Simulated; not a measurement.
# Bands by layer and vacuum level of the (110) face of In (6-atom slab), part 3 of 4

How far below the vacuum do the levels of the (110) face of In (6-atom slab) lie, and where along the normal do they sit?

DFT, PBE, plane-wave PAW, default files, scalar-relativistic (the session's first sound run).

So far, work function, upper face (eV): step 3 (relaxing the atoms) 3.89; step 4 (layer-resolved bands, DOS and potential) 3.88.

### Step 5. With spin–orbit coupling

This step: DFT, PBE, plane-wave PAW, default files, with spin-orbit coupling.

Spin–orbit coupling splits and shifts levels of heavy atoms, so the bands are solved again with spinors.

Input file input.yaml:

```yaml
crystal:
  lattice:
    - [3.376906444, 0.0, 0.0]
    - [-3.1296723965, 3.3678438885, 0.0]
    - [0.0, 0.0, 25.4938085962]
  atoms:
    - { symbol: In, position: [1.0, 1.0, 0.7295909429] }
    - { symbol: In, position: [1.0, 0.5, 0.6364694201] }
    - { symbol: In, position: [1.0, 1.0, 0.545084706] }
    - { symbol: In, position: [1.0, 0.5, 0.454915294] }
    - { symbol: In, position: [1.0, 1.0, 0.3635305799] }
    - { symbol: In, position: [1.0, 0.5, 0.2704090571] }
kpoints:
  mp_grid: { grid: [16, 16, 1] }
  band_path:
    path:
      - [[0.5, 0.0, 0.0], [0.0, 0.0, 0.0], [0.0, 0.5, 0.0]]
      - [[0.5, 0.5, 0.0], [0.0, 0.0, 0.0], [0.5, -0.5, 0.0]]
    npoints: 15
scf:
  occupations: { method: fermi_dirac, width: 0.05 }
  n_extra_bands: 22
hamiltonian:
  xc: pbe
  pseudopotentials: { kind: paw_fr }
output:
  forces: true
  write_potential: true
  volumetric_format: []
  fatbands: true
magnetization:
  noncollinear: true
  spin_orbit: true
```

Launch:

```sh
> dft run input.yaml --threads 2 --pin off --max-ram 6144MiB --backend cpu --events-out ev --progress --plain --runs-dir out
```

Numbers of over 12 decimals in the logs are rounded to 6 here.

Output:

```text
[...]
non-collinear run that drives no moment, with spin-orbit: no starting moment large enough to seed its density (crystal.atoms[].spin), no starting occupations that ask for one, no magnetisation constraint and no magnetic field, so the semilocal B_xc is pinned to zero
Crystal: 6 atoms, lattice volume = 289.938 Å³
Basis set: ecut = 420 eV, 5679 PW (Γ), exchange–correlation on 48×64×360 points (8 copies of the dense FFT grid, shifted against one another)
Bands: 100, of which v1, the nominal top of the filled ones, is band 78 counted from 1 (77 counted from 0)
Symmetry: 8 space group operations + 8 with time reversal
[...]
k-points: 73 of 256
Projection manifold: j_resolved (fully-relativistic pseudo-atomic orbitals)
[...]
SCF iter   1: F=—  HF=-33598.371951 eV  |F-HF|=—  |Δ(HF+E_count)|=         —  Δρ=1.04e-2  dr2=2.14e0  dr2_m=0.00e0 (ungated)  ethr=2.69e-3  |M|=0.00e0 ∫|m|=0.00e0 μB  |m|>n=0.0e0 m-floor=0.0e0 τ_xc=0.0e0  β_m=1.00  ⟨swp⟩=2.0  Hψ=21069  notcnv=0
[...]
spin=Noncollinear: LDOS preconditioning applied to the charge; magnetization (m_x, m_y, m_z) channels mix plain (no charge-response kernel on spin).
SCF iter   2: F=—  HF=-33598.161253 eV  |F-HF|=—  |Δ(HF+E_count)|=   2.11e-1  Δρ=9.05e-3  dr2=1.75e-1  dr2_m=0.00e0 (ungated)  ethr=2.69e-3  |M|=0.00e0 ∫|m|=0.00e0 μB  |m|>n=0.0e0 m-floor=0.0e0 τ_xc=0.0e0  β_m=0.92  ⟨swp⟩=3.1  Hψ=9128  notcnv=0  defer=312
[...]
SCF iter   8: F=-33598.114631 eV  HF=-33598.114631 eV  |F-HF|=3.22e-8  |Δ(HF+E_count)|=   1.00e-7  Δρ=3.04e-6  dr2=6.42e-8  dr2_m=0.00e0 (ungated)  ethr=1.28e-10  |M|=0.00e0 ∫|m|=0.00e0 μB  |m|>n=0.0e0 m-floor=0.0e0 τ_xc=0.0e0  ⟨swp⟩=18.3  Hψ=32825  notcnv=0
SCF 1 converged in 8 iterations: F = -33598.114631 eV  dr2 = 6.42e-8
[...]
SCF converged after 8 iterations
Magnetization: |M| = 0.0000 μB,  M = (+0.0000, +0.0000, +0.0000) μB
Absolute magnetization: 0.0000 μB (∫|m|)
  site 0: m = (+0.0000, +0.0000, +0.0000) μB, |m| = 0.0000 μB  (R = 1.36 Å)
  site 1: m = (+0.0000, +0.0000, +0.0000) μB, |m| = 0.0000 μB  (R = 1.35 Å)
  site 2: m = (+0.0000, +0.0000, +0.0000) μB, |m| = 0.0000 μB  (R = 1.34 Å)
  site 3: m = (+0.0000, +0.0000, +0.0000) μB, |m| = 0.0000 μB  (R = 1.34 Å)
  site 4: m = (+0.0000, +0.0000, +0.0000) μB, |m| = 0.0000 μB  (R = 1.35 Å)
  site 5: m = (+0.0000, +0.0000, +0.0000) μB, |m| = 0.0000 μB  (R = 1.36 Å)
Free energy (F): -33598.114631 eV
[...]
Internal energy: -33598.088126 eV  (E = F + TS)
E sigma→0 (E₀):  -33598.101379 eV
Entropy (-TS):   -0.026505 eV (-4.417 meV/atom)
Fermi energy:    3.779107 eV
[...]
--- Forces (eV/Å), atoms counted from 1 ---
  atom   1  In     0.00000000     0.00000000    -0.00445944
  atom   2  In     0.00000000     0.00000000     0.04091151
  atom   3  In     0.00000000     0.00000000     0.14734812
  atom   4  In     0.00000000     0.00000000    -0.14734812
  atom   5  In     0.00000000     0.00000000    -0.04091151
  atom   6  In     0.00000000     0.00000000     0.00445944
  max |Σ_I F_I| component: 3.47e-18 eV/Å
--- Band table (eV; the first three rows and the last of 73) ---
  k-point 0: bands = [... 74 lower, 4.4606, 4.4606, 6.2709, 6.2709, 7.4387, 7.4387, 7.5505, 7.5505, ... 18 higher]
  k-point 1: bands = [... 74 lower, 4.4817, 4.4817, 6.2632, 6.2632, 7.0853, 7.0853, 7.4606, 7.4606, ... 18 higher]
  k-point 2: bands = [... 74 lower, 4.4767, 4.4767, 5.9050, 5.9050, 6.0515, 6.0515, 6.8991, 6.8991, ... 18 higher]
  k-point 72: bands = [... 74 lower, 2.3410, 2.3410, 2.4096, 2.4096, 2.7997, 2.7997, 2.9633, 2.9633, ... 18 higher]
```

The job ended after 13 min (2 threads of Arm Neoverse V1, shared host; peak memory 3 GiB).

Numbers from this step:

```
free energy               : -33598.1146 eV
energy at zero smearing   : -33598.1014 eV
smearing term TS          : 0.02650 eV
Fermi energy              : 3.779 eV
work function, upper face : 3.882 eV
work function, lower face : 3.882 eV
```

Electronic bands along the path, in eV, zero at the Fermi level; # counts the bands kept:

```csv
point,#13,#14,#15,#16,#19,#20,#21,#22
"(½,0)",-1.55,-1.55,-1.44,-1.44,-0.98,-0.98,-0.82,-0.82
Γ,-1.46,-1.46,0.68,0.68,3.66,3.66,3.77,3.77
"(0,½)",-2.67,-2.67,-2.67,-2.67,-1.28,-1.28,0.41,0.41
"jump to (½,½)",-2.67,-2.67,-2.67,-2.67,-1.28,-1.28,0.41,0.41
Γ,-1.46,-1.46,0.68,0.68,3.66,3.66,3.77,3.77
"(½,−½)",-2.67,-2.67,-2.67,-2.67,-1.28,-1.28,0.41,0.41
```

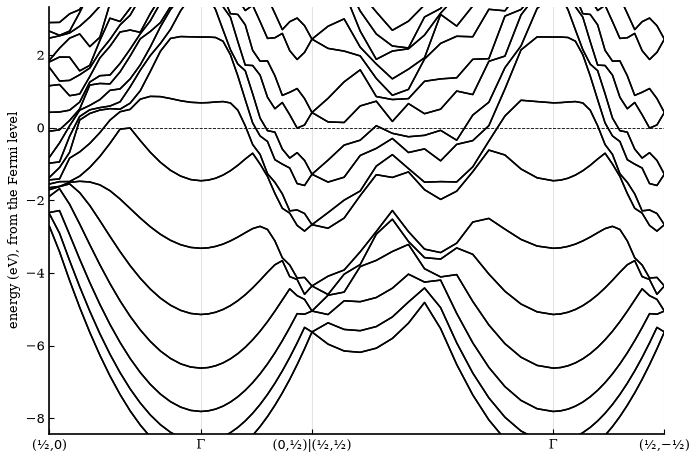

Electronic bands along the path.

The two runs compared:

```csv
quantity,this run,base run,difference
"work function, upper face (eV)",3.8821,3.8776,0.00450
"work function, lower face (eV)",3.8821,3.8776,0.00450
```

Of the bands kept, 10 cross the Fermi level on this path (spinor bands, one electron each).

### Step 6. Before relaxation

This step: DFT, PBE, plane-wave PAW, default files, scalar-relativistic.

The unrelaxed cell shows how much of the result comes from relaxation.

Input file input.yaml:

```yaml
crystal:
  lattice:
    - [3.376906444, 0.0, 0.0]
    - [-3.1296723965, 3.3678438885, 0.0]
    - [0.0, 0.0, 25.4938085962]
  atoms:
    - { symbol: In, position: [1.0, 1.0, 0.725423529] }
    - { symbol: In, position: [1.0, 0.5, 0.635254117] }
    - { symbol: In, position: [1.0, 1.0, 0.545084706] }
    - { symbol: In, position: [1.0, 0.5, 0.454915294] }
    - { symbol: In, position: [1.0, 1.0, 0.364745883] }
    - { symbol: In, position: [1.0, 0.5, 0.274576471] }
kpoints:
  mp_grid: { grid: [16, 16, 1] }
scf:
  occupations: { method: fermi_dirac, width: 0.05 }
  n_extra_bands: 10
hamiltonian:
  xc: pbe
  pseudopotentials: { kind: paw }
output:
  forces: true
  write_potential: true
  volumetric_format: []
  efg: { contact_densities: true }
  dos:
    projected: true
    de: 0.05
    e_range: [-30, 12]
    method: { smearing: { sigma: 0.15, scheme: gaussian } }
  eigenstates:
    kpoints:
      - [0.5, 0.0, 0.0]
      - [0.45833333, 0.0, 0.0]
      - [0.41666667, 0.0, 0.0]
      - [0.375, 0.0, 0.0]
      - [0.33333333, 0.0, 0.0]
      - [0.29166667, 0.0, 0.0]
      # [... 30 more points ...]
      - [0.05555556, 0.05555556, 0.0]
      - [0.02777778, 0.02777778, 0.0]
    e_range: [-8.0, 4.0]
    unfold:
      supercell_matrix: [[1, 0, 0], [0, 1, 0], [0, 0, 1]]
      layers:
        axis: 3
        edges: [0.117676, 0.409831, 0.409931, 0.590069, 0.590169, 0.882324]
```

Output:

```text
[...]
Crystal: 6 atoms, lattice volume = 289.938 Å³
Basis set: ecut = 420 eV, 5679 PW (Γ), exchange–correlation on 48×64×360 points (8 copies of the dense FFT grid, shifted against one another)
Bands: 49, of which v1, the nominal top of the filled ones, is band 39 counted from 1 (38 counted from 0)
Symmetry: 8 space group operations
[...]
k-points: 73 of 256
[...]
SCF iter   1: F=—  HF=-33586.605649 eV  |F-HF|=—  |Δ(HF+E_count)|=         —  Δρ=1.78e-3  dr2=2.38e-1  ethr=1.77e-3  ⟨swp⟩=7.1  Hψ=14097  notcnv=0  defer=20
[...]
SCF iter   7: F=-33586.586216 eV  HF=-33586.586216 eV  |F-HF|=7.58e-9  |Δ(HF+E_count)|=   3.76e-8  Δρ=1.69e-6  dr2=8.84e-9  ethr=1.28e-10  ⟨swp⟩=17.5  Hψ=28718  notcnv=0
SCF 1 converged in 7 iterations: F = -33586.586216 eV  dr2 = 8.84e-9
[...]
SCF converged after 7 iterations
Free energy (F): -33586.586216 eV
[...]
Internal energy: -33586.562404 eV  (E = F + TS)
E sigma→0 (E₀):  -33586.574310 eV
Entropy (-TS):   -0.023812 eV (-3.969 meV/atom)
Fermi energy:    3.768400 eV
[...]
--- Forces (eV/Å), atoms counted from 1 ---
  atom   1  In     0.00000000    -0.00000000     0.11391730
  atom   2  In     0.00000000     0.00000000    -0.02600357
  atom   3  In     0.00000000     0.00000000     0.12274218
  atom   4  In    -0.00000000     0.00000000    -0.12274218
  atom   5  In     0.00000000     0.00000000     0.02600357
  atom   6  In     0.00000000    -0.00000000    -0.11391730
  max |Σ_I F_I| component: 1.39e-17 eV/Å
[...]
atom   1  In V_zz =    +3.738795   η = 0.1695   by run symmetry: allowed
            electrostatic potential = -7932.389508 V   contact ρ = 1133098.307498 e/Å³
  atom   2  In V_zz =    +1.604973   η = 0.4514   by run symmetry: allowed
            electrostatic potential = -7932.394076 V   contact ρ = 1133069.079738 e/Å³
  atom   3  In V_zz =    +2.484945   η = 0.0146   by run symmetry: allowed
            electrostatic potential = -7932.386806 V   contact ρ = 1133078.203679 e/Å³
  atom   4  In V_zz =    +2.484945   η = 0.0146   by run symmetry: allowed
            electrostatic potential = -7932.386806 V   contact ρ = 1133078.203679 e/Å³
  atom   5  In V_zz =    +1.604973   η = 0.4514   by run symmetry: allowed
            electrostatic potential = -7932.394076 V   contact ρ = 1133069.079738 e/Å³
  atom   6  In V_zz =    +3.738795   η = 0.1695   by run symmetry: allowed
            electrostatic potential = -7932.389508 V   contact ρ = 1133098.307498 e/Å³
--- Band table (eV; the first three rows and the last of 73) ---
  k-point 0: bands = [... 35 lower, 0.5417, 2.3822, 4.6056, 6.4406, 7.5150, 7.5302, 7.7183, 7.9478, ... 6 higher]
  k-point 1: bands = [... 35 lower, 0.5873, 2.4438, 4.6214, 6.4211, 7.0318, 7.5065, 7.5564, 7.8509, ... 6 higher]
  k-point 2: bands = [... 35 lower, 0.7199, 2.6263, 4.5778, 5.9104, 5.9921, 6.9654, 6.9747, 7.8614, ... 6 higher]
  k-point 72: bands = [... 35 lower, 2.0394, 2.1785, 2.2949, 2.3533, 2.6767, 2.9057, 3.6578, 4.1603, ... 6 higher]
```

Elapsed: 49 s, on 2 threads; peak memory 1 GiB; 95 s of CPU time.

This step gave:

| Property | Result |
| --- | --- |
| free energy | -33586.5862 eV |
| energy at zero smearing | -33586.5743 eV |
| smearing term TS | 0.02381 eV |
| Fermi energy | 3.768 eV |
| share of occupied states in no projected shell | 0.0016 of the occupied states in the window |
| DOS at the Fermi level | 2.784 states/eV/cell |
| work function, upper face | 3.925 eV |
| work function, lower face | 3.925 eV |

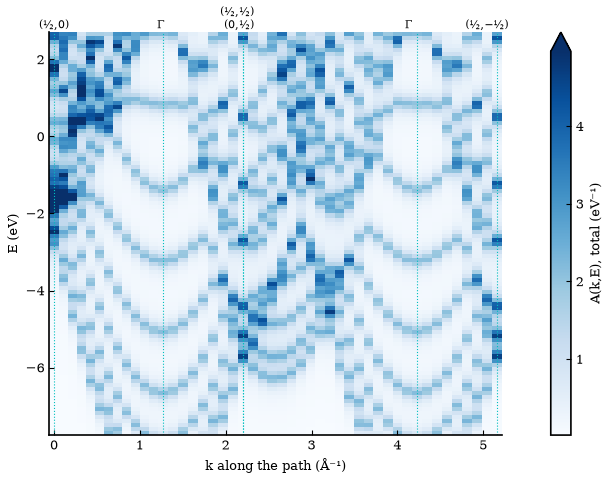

A(k,E), total over k along the path and E. Zero: Fermi level.

Peaks of A(k,E) at the labelled points: for each region the eleven nearest the zero at most, each over 6 % of that point's highest, and the highest may be left out; weight and spread sum the levels within three half widths or 0.3 eV, so near peaks share levels. Peaks of the spectral function, the first 40 of 109 rows:

```csv
point,weight on,E (eV),A (1/eV),weight near the peak,rms spread of levels (eV)
"(½,0)",total,-2.76,3.114,3,0.165
"(½,0)",total,-2.44,5.174,3,0.165
"(½,0)",total,-1.74,6.888,6,0.187
"(½,0)",total,-1.52,7.021,7,0.264
"(½,0)",total,-1.1,4.029,4,0.248
"(½,0)",total,-0.1,2.647,1,0
"(½,0)",total,0.38,2.598,1,0
"(½,0)",total,1.16,2.723,1,0
"(½,0)",total,1.78,5.722,3,0.069
"(½,0)",total,2.6,4.493,2,0.011
"(½,0)",top,-2.44,1.619,0.846,0.153
"(½,0)",top,-1.82,2.181,2.011,0.202
"(½,0)",top,-1.46,2.531,2.104,0.25
"(½,0)",top,-1.1,1.58,1.678,0.24
"(½,0)",top,-0.1,0.892,0.336,0
"(½,0)",top,0.38,0.854,0.327,0
"(½,0)",top,1.16,0.885,0.327,0
"(½,0)",top,1.8,1.839,0.934,0.067
"(½,0)",top,2.6,1.759,0.792,0.011
"(½,0)",middle,-2.78,1.577,1.306,0.172
"(½,0)",middle,-2.44,1.933,1.306,0.172
"(½,0)",middle,-1.64,2.877,1.976,0.147
"(½,0)",middle,-0.88,1.009,0.472,0.106
"(½,0)",middle,-0.1,0.863,0.327,0
"(½,0)",middle,0.38,0.889,0.345,0
"(½,0)",middle,1.18,0.953,0.346,0
"(½,0)",middle,1.76,2.084,1.13,0.07
"(½,0)",middle,2.6,0.974,0.416,0.011
Γ,total,-6.64,2.173,1,0
Γ,total,-5.08,2.167,1,0
Γ,total,-3.22,2.159,1,0
Γ,total,-1.38,2.157,1,0
Γ,total,0.84,2.167,1,0
Γ,total,2.68,2.247,1,0
Γ,top,-6.64,0.713,0.328,0
Γ,top,-5.08,0.821,0.38,0
Γ,top,-3.22,0.767,0.355,0
Γ,top,-1.38,0.786,0.365,0
Γ,top,0.84,0.819,0.379,0
Γ,top,2.68,0.8,0.362,0
```

Simulated valence spectra by photon energy, shown to 13 eV, since a deeper line would dwarf them at some energies; the 100 % can be that line's tail at the edge; this run's widths, added to any smearing of the DOS itself: Gaussian 0.2 eV, Lorentzian 0.05 eV plus 0.03 an eV of depth. The intensity by binding energy, zero at the Fermi level; values in % of the maximum within 13 eV:

```csv
binding energy (eV),21.2 eV,60 eV,600 eV,1486.7 eV,8047.8 eV
0,36.9,1.98,5.31,8.22,33.0
2,37.8,2.82,7.89,12.4,56.4
4,29.6,4.44,12.1,18.8,94.6
6,27.7,4.61,9.47,13.7,58.0
8,14.7,6.09,8.99,11.6,38.0
10,0.685,11.5,11.8,11.9,10.9
12,-,37.7,37.9,38.0,29.3
```

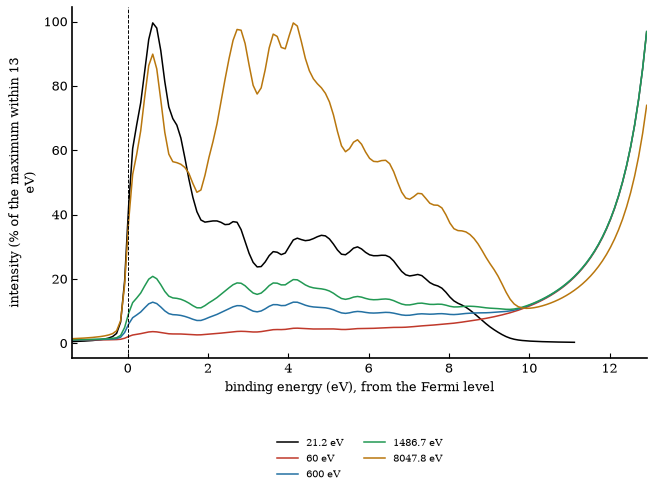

Intensity, plotted against binding energy.

Maxima picked by a test of local sharpness, so broad peaks and shoulders can be missing; peaks within 0.45 eV of a curve's cut are left out. Valence peaks, by row:

```csv
photon energy (eV),binding energy (eV),height (% of the maximum within 13 eV),main shell,its share (%)
21.2,7.25,21.4,In 5p,97.88
21.2,5.7,30,In 5p,97.82
21.2,4.85,33.6,In 5p,97.42
21.2,4.2,32.69,In 5p,96.41
21.2,3.65,28.61,In 5p,95.98
21.2,2.65,37.97,In 5p,97.24
21.2,2.2,38.05,In 5p,98.22
21.2,0.65,100,In 5p,99.37
60,14.45,2860,In 4d,100
600,14.5,2856,In 4d,99.98
600,5.75,9.893,In 5s,41.86
600,4.15,12.84,In 5s,57.8
600,3.65,12.07,In 5s,60.02
600,2.75,11.73,In 5s,59.41
600,0.65,12.77,In 5p,51.01
1487,14.5,2855,In 4d,99.97
1487,7.3,12.49,In 5s,40.88
1487,5.7,14.54,In 5s,49.73
1487,4.15,19.89,In 5s,64.39
1487,3.65,18.83,In 5s,66.59
1487,2.75,18.82,In 5s,65.12
1487,0.65,20.8,In 5p,55.05
8048,14.5,2171,In 4d,99.78
8048,7.25,46.75,In 5s,72.54
8048,6.4,56.95,In 5s,73.91
8048,5.7,63.33,In 5s,75.4
8048,4.15,100,In 5s,84.06
8048,3.65,96.55,In 5s,85.43
8048,2.75,97.96,In 5s,83.04
8048,0.6,90.03,In 5s,53.34
```

(Part 3 of 4 ends here.)

[Logs are printed without paths, hosts, clocks, repeated set-up lines and the standing remarks that a program may print on its own settings, such as how far it seeks lower states.]

[Hosts, paths, dates, database ids (printed as entryN), source tags and the programs' standing remarks are cut or masked in the printed files.]

[Maps of the electrostatic potential energy from the program leave out the sawtooth potential of an applied field or a dipole correction, so their vacuum need not be flat; work functions include it.]
